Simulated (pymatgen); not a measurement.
# X-ray powder lines of Ni₃Mo₂Si

Ni₃Mo₂Si in the hexagonal space group P6₃/mmc; a = 4.726 Å and c = 7.469 Å (computed by DFT). This is a computed pattern, not a measured one: kinematic X-ray intensities for Mo Kα radiation (0.7107 Å) from 0° to 35°, with B factors of 1.0 to 1.6 Å² and neutral spherical atoms. Lines under 0.5 % of the strongest are left out.

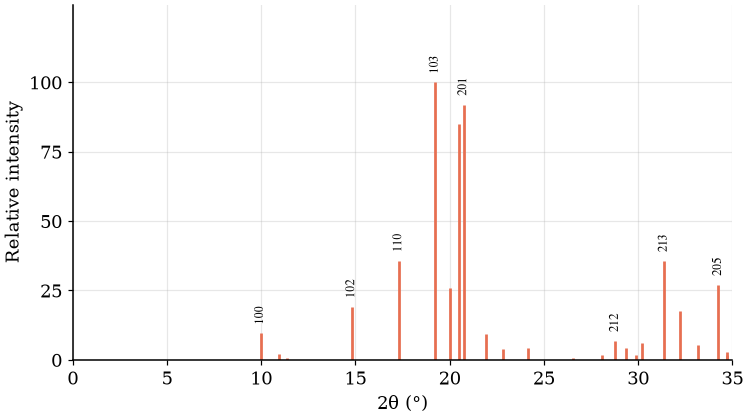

The highest line, (103), stands at 2θ = 19.23° (d = 2.127 Å). The next strongest, (201) at 20.75°, reaches 92 % of it. The first line, (100) at 9.96°, comes from the widest-spaced planes that reflect noticeably, 4.093 Å apart. The lines (004) and (006) are orders of reflection by the same planes, stacked along the long c axis. (103) gathers 12 equivalent planes, which helps it to its height in a powder.

Cost of the run (pymatgen, X-ray powder pattern, SiNi3Mo2): 1.4 s of wall time on 1 thread of Arm Neoverse V2, shared host.
